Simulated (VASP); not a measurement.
**A vacancy on the Zn site in a supercell of ZnCu2SnS4**

Wanted: what a vacancy on the Zn site costs in ZnCu2SnS4 and how the lattice relaxes round it. The start is a cell from a database of measured crystal structures.

Program: VASP 6.6.1. Level of theory: r2SCAN, no spin polarisation; plane waves and PAW (Sn, Zn, Cu, S), in the first sound run; inputs show where later runs differ. Results are calculated unless marked as measured.

**1. The host crystal**

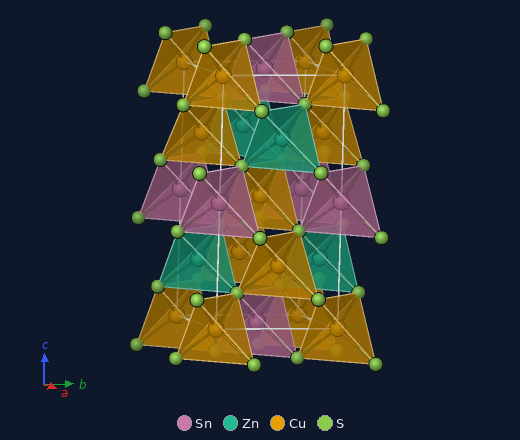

The cell as given, slightly off an axis (tin pink, zinc teal, copper orange, sulfur green). This picture shows the conventional cell, with its axes. Some periodic images of atoms are drawn too.

**2. The host at zero pressure**

The later steps need the crystal at this functional's own lattice; a raised cutoff keeps the stress reliable while the cell changes.

INCAR reads:

```
SYSTEM = ZnCu2SnS4
PREC = Accurate
ENCUT = 390
EDIFF = 1E-06
NELM = 120
ISMEAR = 0
SIGMA = 0.05
LREAL = .FALSE.
ALGO = Normal
METAGGA = R2SCAN
LASPH = .TRUE.
NBANDS = 39
LORBIT = 11
LWAVE = .FALSE.
LCHARG = .FALSE.
KPAR = 4
IBRION = 2
NSW = 40
ISIF = 3
EDIFFG = -0.02
POTIM = 0.4
```

POSCAR reads:

```
ZnCu2SnS4
1.0
   -2.7171000000      2.7171000000      5.4248000000
    2.7171000000     -2.7171000000      5.4248000000
    2.7171000000      2.7171000000     -5.4248000000
Sn Zn Cu S
1 1 2 4
Direct
    0.5000000000      0.5000000000      0.0000000000
    0.2500000000      0.7500000000      0.5000000000
    0.7500000000      0.2500000000      0.5000000000
    0.0000000000      0.0000000000      0.0000000000
    0.6279900000      0.6283900000      0.5128000000
    0.8848100000      0.3720100000      0.0004000000
    0.1155900000      0.1151900000      0.4872000000
    0.3716100000      0.8844100000      0.9996000000
```

KPOINTS reads:

```
Automatic mesh
0
Gamma
5 5 5
0 0 0
```

Potentials, in the order of the species: Sn, Zn, Cu and S (PBE family, release 64).

Started as:

```bash
mpirun -np 4 vasp_std
```

Log:

```text
[banner, memory and clock lines left out]
running    4 mpi-ranks, on    1 nodes
 distrk:  each k-point on    1 cores,    4 groups
 distr:  one band on    1 cores,    1 groups

 POSCAR found type information on POSCAR SnZnCuS
 POSCAR found :  4 types and       8 ions
|                                                                             |
|               ----> ADVICE to this user running VASP <----                  |
|                                                                             |
|     You enforced a specific xc type in the INCAR file but a different       |
|     [... a line on the potential file left out ...]
|     I HOPE YOU KNOW WHAT YOU ARE DOING!                                     |
|                                                                             |

 LDA part: xc-table for (None), standard interpolation
 POSCAR, INCAR and KPOINTS ok, starting setup
 FFT: planning ... GRIDC
 FFT: planning ... GRID_SOFT
 FFT: planning ... GRID
 WAVECAR not read
 entering main loop
       N       E                     dE             d eps       ncg     rms          rms(c)
DAV:   1     0.431605376014E+03    0.43161E+03   -0.23008E+04  1638   0.147E+03
DAV:   2    -0.346520817401E+02   -0.46626E+03   -0.44572E+03  1659   0.367E+02
DAV:   3    -0.100543637947E+03   -0.65892E+02   -0.64384E+02  2212   0.156E+02
DAV:   4    -0.104502779193E+03   -0.39591E+01   -0.39295E+01  2405   0.392E+01
DAV:   5    -0.104633194403E+03   -0.13042E+00   -0.13030E+00  2219   0.641E+00    0.166E+01
DAV:   6    -0.938707522612E+02    0.10762E+02   -0.41636E+01  2245   0.114E+02    0.139E+01
DAV:   7    -0.917908782521E+02    0.20799E+01   -0.95593E+00  2268   0.842E+01    0.947E+00
DAV:   8    -0.920843981261E+02   -0.29352E+00   -0.45155E+00  2524   0.338E+01    0.456E+00
DAV:   9    -0.919149081576E+02    0.16949E+00   -0.13357E+00  2277   0.224E+01    0.667E-01
DAV:  10    -0.919220460025E+02   -0.71378E-02   -0.74017E-02  2572   0.412E+00    0.265E-01
DAV:  11    -0.919229754534E+02   -0.92945E-03   -0.11664E-02  2453   0.208E+00    0.206E-01
DAV:  12    -0.919229821758E+02   -0.67225E-05   -0.27156E-03  2438   0.168E+00    0.942E-02
DAV:  13    -0.919231409109E+02   -0.15874E-03   -0.91840E-04  2574   0.490E-01    0.772E-02
DAV:  14    -0.919230990352E+02    0.41876E-04   -0.23932E-04  2637   0.284E-01    0.358E-02
DAV:  15    -0.919231068896E+02   -0.78544E-05   -0.10121E-04  2604   0.134E-01    0.982E-03
DAV:  16    -0.919231088365E+02   -0.19469E-05   -0.11620E-05  2077   0.406E-02    0.668E-03
DAV:  17    -0.919231086802E+02    0.15624E-06   -0.13321E-06  1378   0.129E-02
   1 F= -.91923109E+02 E0= -.91923109E+02  d E =-.919231E+02
 curvature:   0.00 expect dE= 0.000E+00 dE for cont linesearch  0.000E+00
 trial: gam= 0.00000 g(F)=  0.315E-01 g(S)=  0.173E-02 ort = 0.000E+00 (trialstep = 0.100E+01)
 search vector abs. value=  0.332E-01
 bond charge predicted
       N       E                     dE             d eps       ncg     rms          rms(c)
DAV:   1    -0.919623744137E+02   -0.39266E-01   -0.16152E+00  2201   0.966E+00    0.142E+00
DAV:   2    -0.919621871468E+02    0.18727E-03   -0.37392E-01  2396   0.109E+01    0.746E-01
DAV:   3    -0.919509325376E+02    0.11255E-01   -0.86427E-02  2269   0.644E+00    0.329E-01
DAV:   4    -0.919504456977E+02    0.48684E-03   -0.65415E-03  2101   0.578E-01    0.211E-01
DAV:   5    -0.919501643957E+02    0.28130E-03   -0.11732E-03  2788   0.581E-01    0.926E-02
DAV:   6    -0.919501156015E+02    0.48794E-04   -0.20113E-04  2453   0.197E-01    0.443E-02
DAV:   7    -0.919500965814E+02    0.19020E-04   -0.62015E-05  2534   0.173E-01    0.259E-02
DAV:   8    -0.919500933984E+02    0.31830E-05   -0.14281E-05  2175   0.134E-01    0.176E-02
DAV:   9    -0.919500928449E+02    0.55354E-06   -0.15523E-06  1237   0.196E-02
   2 F= -.91950093E+02 E0= -.91950093E+02  d E =-.269842E-01
[...]
3 F= -.91966075E+02 E0= -.91966075E+02  d E =-.429664E-01
[...]
4 F= -.91966131E+02 E0= -.91966131E+02  d E =-.430225E-01
[...]
5 F= -.91966128E+02 E0= -.91966128E+02  d E =-.430189E-01
[...]
6 F= -.91966542E+02 E0= -.91966542E+02  d E =-.414322E-03
 trial-energy change:   -0.000414  1 .order   -0.000486   -0.000774   -0.000198
 step:   1.7565(harm=  1.7565)  dis= 0.00281  next Energy=   -91.966648 (dE=-0.520E-03)
 bond charge predicted
       N       E                     dE             d eps       ncg     rms          rms(c)
DAV:   1    -0.919666777622E+02   -0.13573E-03   -0.65038E-03  2407   0.805E-01    0.105E-01
DAV:   2    -0.919666300411E+02    0.47721E-04   -0.18938E-03  2356   0.853E-01    0.568E-02
DAV:   3    -0.919665744461E+02    0.55595E-04   -0.44947E-04  2342   0.476E-01    0.244E-02
DAV:   4    -0.919665667400E+02    0.77061E-05   -0.34283E-05  2327   0.472E-02    0.149E-02
DAV:   5    -0.919665638617E+02    0.28784E-05   -0.32668E-06  1528   0.433E-02    0.604E-03
DAV:   6    -0.919665627107E+02    0.11509E-05   -0.17672E-06  1171   0.427E-02    0.271E-03
DAV:   7    -0.919665624897E+02    0.22099E-06   -0.97677E-07  1036   0.309E-02
   7 F= -.91966562E+02 E0= -.91966562E+02  d E =-.434874E-03
 curvature:  -0.88 expect dE=-0.201E-03 dE for cont linesearch -0.196E-05
 trial: gam= 0.32254 g(F)=  0.514E-04 g(S)=  0.178E-03 ort = 0.363E-04 (trialstep = 0.140E+01)
 search vector abs. value=  0.314E-03
 reached required accuracy - stopping structural energy minimisation
```

Run time: 16 min. Hardware: 4 MPI ranks of AMD EPYC 7R43, shared host; peak memory 1.5 GiB; 65 min of CPU time.

Lines that name or quote the potential files are left out of all logs, and their timing lines are given in words.

From OUTCAR (step 2):

```text
ion  position               nearest neighbor table
   1  0.500  0.500  0.000-   5 2.41   6 2.41   7 2.41   8 2.41
   2  0.250  0.750  0.500-   5 2.33   6 2.33   7 2.33   8 2.33
   3  0.750  0.250  0.500-   6 2.33   7 2.33   8 2.33   5 2.33
   4  0.000  0.000  0.000-   8 2.33   5 2.33   7 2.33   6 2.33
   5  0.628  0.628  0.513-   2 2.33   4 2.33   3 2.33   1 2.41
   6  0.885  0.372  0.000-   2 2.33   4 2.33   3 2.33   1 2.41
   7  0.116  0.115  0.487-   2 2.33   4 2.33   3 2.33   1 2.41
   8  0.372  0.884  1.000-   2 2.33   4 2.33   3 2.33   1 2.41

  LATTYP: Found a body centered tetragonal cell.
 ALAT       =     5.4342000000
 C/A-ratio  =     1.9965404291

 Subroutine GETGRP returns: Found  4 space group operations
 (whereof  4 operations were pure point group operations)

The static configuration has the point symmetry S_4 .

 Found     21 irreducible k-points:

   k-points           NKPTS =     21   k-points in BZ     NKDIM =     21   number of bands    NBANDS=     39

   dimension x,y,z NGX =    48 NGY =   48 NGZ =   48
   dimension x,y,z NGXF=    96 NGYF=   96 NGZF=   96

   ENCUT  =  390.0 eV  28.66 Ry    5.35 a.u.  10.70 10.70 10.70*2*pi/ulx,y,z

   NELECT =      62.0000    total number of electrons

 k-points in reciprocal lattice and weights: Automatic mesh
   0.00000000  0.00000000  0.00000000       0.008
   0.20000000  0.00000000  0.00000000       0.064
   0.40000000 -0.00000000  0.00000000       0.064
   0.20000000  0.20000000  0.00000000       0.064
   0.40000000  0.20000000  0.00000000       0.064
  -0.40000000 -0.20000000 -0.40000000       0.064
  -0.40000000  0.20000000 -0.00000000       0.064
   0.40000000 -0.20000000 -0.20000000       0.064
  -0.20000000  0.20000000  0.00000000       0.032
[...]
-0.40000000  0.40000000  0.40000000       0.032
  -0.40000000 -0.40000000  0.40000000       0.016

 average (electrostatic) potential at core
       1 -49.5447       2 -40.4131       3 -71.3330       4 -71.3473       5 -90.5017
       6 -90.5017       7 -90.5017       8 -90.5017

 E-fermi :   4.6773

 k-point     1 :       0.0000    0.0000    0.0000
  band No.  band energies     occupation
    ...
     27       2.8066      2.00000
     28       2.9847      2.00000
     29       4.3895      2.00000
     30       4.3896      2.00000
     31       4.4617      2.00000
     32       4.9702      0.00000
     33       6.6062      0.00000
     34       7.5439      0.00000
     35       8.4291      0.00000
     36       8.4291      0.00000
    ...

 k-point     2 :       0.2000    0.0000    0.0000
  band No.  band energies     occupation
    ...
     27       2.9607      2.00000
     28       3.0754      2.00000
     29       3.7298      2.00000
     30       4.0803      2.00000
     31       4.3086      2.00000
     32       5.7352      0.00000
     33       7.1932      0.00000
     34       7.8088      0.00000
     35       8.1490      0.00000
     36       8.2974      0.00000
    ...

 k-point     3 :       0.4000   -0.0000    0.0000
  band No.  band energies     occupation
    ...
     27       3.0914      2.00000
     28       3.2116      2.00000
     29       3.3994      2.00000
     30       3.5404      2.00000
     31       4.0217      2.00000
     32       6.2461      0.00000
     33       7.8216      0.00000
     34       7.9235      0.00000
     35       8.5152      0.00000
     36       8.9432      0.00000
    ...

  Total        0.0828317      0.0828317      0.1522297      0.0000076     -0.0000000      0.0000000
  in kB        0.8402340      0.8402340      1.5441974      0.0000773     -0.0000000      0.0000000
  external PRESSURE =       1.0748885 kB  Pullay stress =       0.0000000 kB

  energy-cutoff  :      390.00
  volume of cell :      157.95
      direct lattice vectors                 reciprocal lattice vectors
    -2.704993866  2.704994864  5.396526508     0.000000034  0.184843269  0.092652190
     2.704993866 -2.704994864  5.396526508     0.184843269 -0.000000034  0.092652190
     2.704994864  2.704993866 -5.396526508     0.184843303  0.184843235  0.000000000

 POSITION                                       TOTAL-FORCE (eV/Angst)
 -----------------------------------------------------------------------------------
      0.00000      0.00000      5.39653         0.000000     -0.000000     -0.000000
      2.70499     -0.00000      2.69826        -0.000000     -0.000000     -0.000000
      0.00000      2.70499      2.69826        -0.000000     -0.000000     -0.000000
      0.00000     -0.00000      0.00000         0.000000     -0.000000     -0.000000
      1.39555      1.42850      4.00206        -0.004203      0.017105      0.004741
      1.27649      4.10055      1.39446        -0.017105     -0.004203     -0.004741
      1.30944      1.27649     -1.39446         0.004203     -0.017105      0.004741
      1.42850     -1.39555      6.79099         0.017105      0.004203     -0.004741
 -----------------------------------------------------------------------------------
    total drift:                               -0.000298     -0.000296      0.000381

  FREE ENERGIE OF THE ION-ELECTRON SYSTEM (eV)
  ---------------------------------------------------
  free  energy   TOTEN  =       -91.9665624897 eV

  energy  without entropy=      -91.9665624897  energy(sigma->0) =      -91.96656249

 reached required accuracy - stopping structural energy minimisation

 total charge
# of ion       s       p       d       tot
------------------------------------------
    1        1.280   1.619   0.339   3.237
    2        0.512   0.479   9.815  10.806
    3        0.369   0.393   9.288  10.050
    4        0.368   0.390   9.287  10.045
    5        1.316   2.412   0.000   3.728
    6        1.316   2.412   0.000   3.728
    7        1.316   2.412   0.000   3.728
    8        1.316   2.412   0.000   3.728
--------------------------------------------------
tot          7.792  12.530  28.728  49.050

[... 3 further parts left out ...]
```

This run has no spin polarisation, although Cu can carry a moment. The gap is read on the k-mesh alone, so it is an upper bound where the band edges lie off the mesh. The PAW data sets were made with PBE, which is usual practice but a small mismatch for other functionals. The data set Sn keeps the semicore shell frozen, which is cheaper and a little less accurate. The run keeps the 4 symmetry operations of its start, so it cannot find a distortion of lower symmetry.

Relaxation path:

| step | energy less that of the first step (eV) | largest force (eV/Å) | pressure (GPa) | volume (Å³) |
| --- | --- | --- | --- | --- |
| 1 | 0.0000 | 0.4515 | -0.34 | 160.20 |
| 2 | -0.0270 | 0.2755 | -0.32 | 159.41 |
| 3 | -0.0430 | 0.0617 | -0.05 | 158.10 |
| 4 | -0.0430 | 0.0584 | -0.02 | 158.16 |
| 5 | -0.0430 | 0.0579 | -0.07 | 158.20 |
| 6 | -0.0434 | 0.0255 | 0.08 | 158.01 |
| 7 | -0.0435 | 0.0182 | 0.11 | 157.95 |

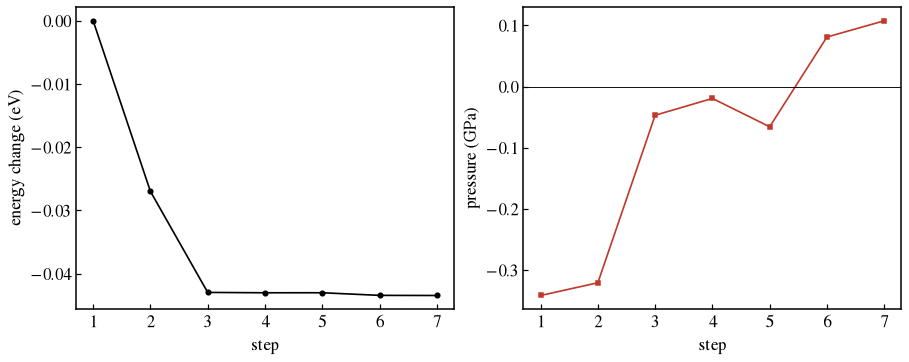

Energy and pressure along the relaxation.

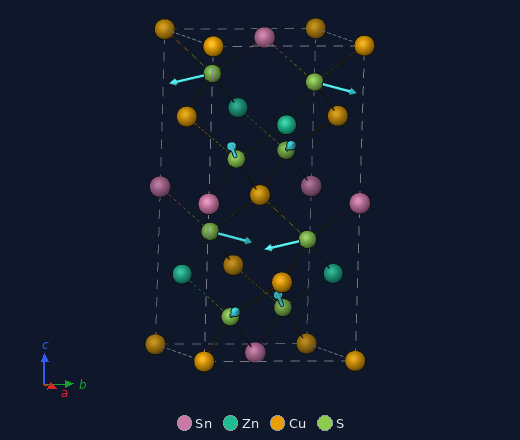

Displacements in the relaxation, exaggerated, measured against the changing cell; the longest in the cell stands for 0.04 Å. Bonds to atoms that aren't drawn are left out. Some periodic images of atoms are drawn too.

| conventional cell, symmetrised | before | after | change |
| --- | --- | --- | --- |
| a (Å) | 5.434 | 5.410 | -0.4 % |
| b (Å) | 5.434 | 5.410 | -0.4 % |
| c (Å) | 10.850 | 10.793 | -0.5 % |
| volume (Å³/atom) | 20.02 | 19.74 | -1.4 % |

The atoms that moved most (Å, as changes of fractional coordinates times the final cell):

| atom | dx | dy | dz | length |
| --- | --- | --- | --- | --- |
| S6 | -0.042 | 0.007 | 0.011 | 0.044 |
| S8 | 0.042 | -0.007 | 0.011 | 0.044 |
| S7 | -0.007 | -0.042 | -0.011 | 0.044 |
| S5 | 0.007 | 0.042 | -0.011 | 0.044 |

The relaxed structure:

```xyz
8
Lattice="-2.7050 2.7050 5.3965 2.7050 -2.7050 5.3965 2.7050 2.7050 -5.3965" Properties=species:S:1:pos:R:3 pbc="T T T"
Sn    0.0000    0.0000    5.3965
Zn    2.7050    0.0000    2.6983
Cu    0.0000    2.7050    2.6983
Cu    0.0000    0.0000    0.0000
S     1.3956    1.4285    4.0021
S    -1.4285    1.3956    6.7910
S     1.3094    1.2765   -1.3945
S     4.1335    1.3094    1.3945
```

This step gave:

- electronic cycles: 63
- electrons: 62
- free energy (TOTEN): -91.9666 eV
- Fermi energy: 4.677 eV
- metallic: no
- gap on the k-mesh: 0.5085 eV
- least direct gap on the k-mesh: 0.5085 eV

The run ended after 7 ionic steps, 0.043 eV below its first step, once forces and stress met EDIFFG = -0.02.

(Continued in part 2 of 7.)

[Lines on the potential files, build, host, timing and source positions are cut from VASP's logs without a mark.]

[Logs are printed without paths, hosts, clocks, repeated set-up lines and the standing remarks that a program may print on its own settings, such as how far it seeks lower states.]

[Hosts, paths, dates, database ids (printed as entryN), source tags and the programs' standing remarks are cut or masked in the printed files.]

[Runs that stopped without an error message from VASP are left out.]

[In band tables of VASP the shares of atoms and orbitals are scaled to a sum of 1 inside the atoms' spheres.]
